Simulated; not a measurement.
A series of runs on TiO2 (Rutile).

It takes space group P4_2/mnm (No. 136, tetragonal). The conventional cell has a = 4.592 Å, b = 4.592 Å, c = 2.957 Å, α = 90.00°, β = 90.00°, γ = 90.00°. Nearest to Ti lie 6 O at 1.95 to 1.98 Å. Nearest to O lie 3 Ti at 1.95 to 1.98 Å. Farther neighbours and most contacts between anions are not listed.

```xyz
6
Lattice="4.5922 0.0000 0.0000 0.0000 4.5922 0.0000 0.0000 0.0000 2.9574" Properties=species:S:1:pos:R:3 pbc="T T T"
Ti    0.0000    0.0000    0.0000
Ti    2.2961    2.2961    1.4787
O     1.4004    1.4004    0.0000
O     0.8957    3.6965    1.4787
O     3.1918    3.1918    0.0000
O     3.6965    0.8957    1.4787
```

The cell and positions come from the Crystallography Open Database and are kept as given unless a step says otherwise.

G0W0 on PBE, 4×4×6 mesh, hard PAW files, bands and screening cutoff raised together. Program: an electronic-structure code.

```tsv
run	1000 / bands	G0W0 gap (eV)
1073 bands, 380 eV	0.932	3.324
394 bands, 190 eV	2.538	3.269
187 bands, 110 eV	5.348	3.239
```

Q: Fit the values against 1000 / bands by a straight line and predict the withheld run, 652 bands, 270 eV (1000 / bands = 1.534). How good is the prediction?

Least squares: the means are x = 2.939 and y = 3.277 eV; Σ(x − x̄)(y − ȳ) = -0.1818 and Σ(x − x̄)² = 9.99, so the slope is -0.0182.

G0W0: 3.331 −0.01820 x eV, with an r.m.s. residual of 0.011 eV. It predicts 3.303 eV; the run gave 3.300 eV, a miss of −0.003 eV, 4 % of the range of the series. The miss is well under the scatter of the fit, which is partly luck.

With all rows in place the slope between neighbours lies between -0.03843 and -0.01082, so the series is no line and its intercept is not to be trusted; the two rows nearest to it give 3.359 eV.

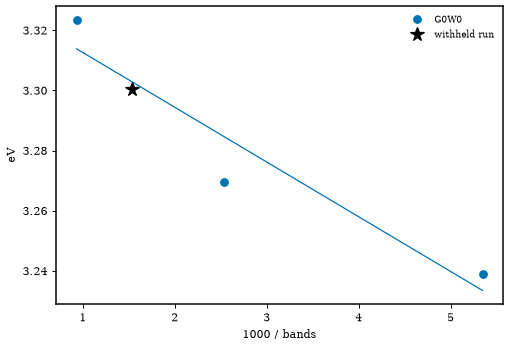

The fit and the withheld run.

Limits: not at the basis limit.

Measured cost of this study's runs, whether or not they are used above (G0W0, PBE, TiO2, 6 atoms, k-mesh 4×4×6, cutoff 930 eV, contour deformation), all on 1 × NVIDIA H100 80GB HBM3 (shared by up to 3 runs) with 4 threads of AMD EPYC 7R13 (Zen 3), shared host:

| empty bands | screening cutoff | wall time |
| --- | --- | --- |
| 163 | 110 eV | 17 s |
| 370 | 190 eV | 38 s |
| 628 | 270 eV | 72 s |
| 1049 | 380 eV | 2.9 min |

[Paths, hosts, dates, memory and timing lines, banners, echoed tables and standing remarks are left out of the program output.]

[Logs are printed without paths, hosts, clocks, repeated set-up lines and the standing remarks that a program may print on its own settings, such as how far it seeks lower states.]

[Runs of the session that timed out or met a known fault of the program may be left out.]

[Cells called generated may have been cut or substituted from an entry of the Crystallography Open Database or the Materials Project.]

[Hosts, paths, dates, database ids (printed as entryN), source tags and the programs' standing remarks are cut or masked in the printed files.]
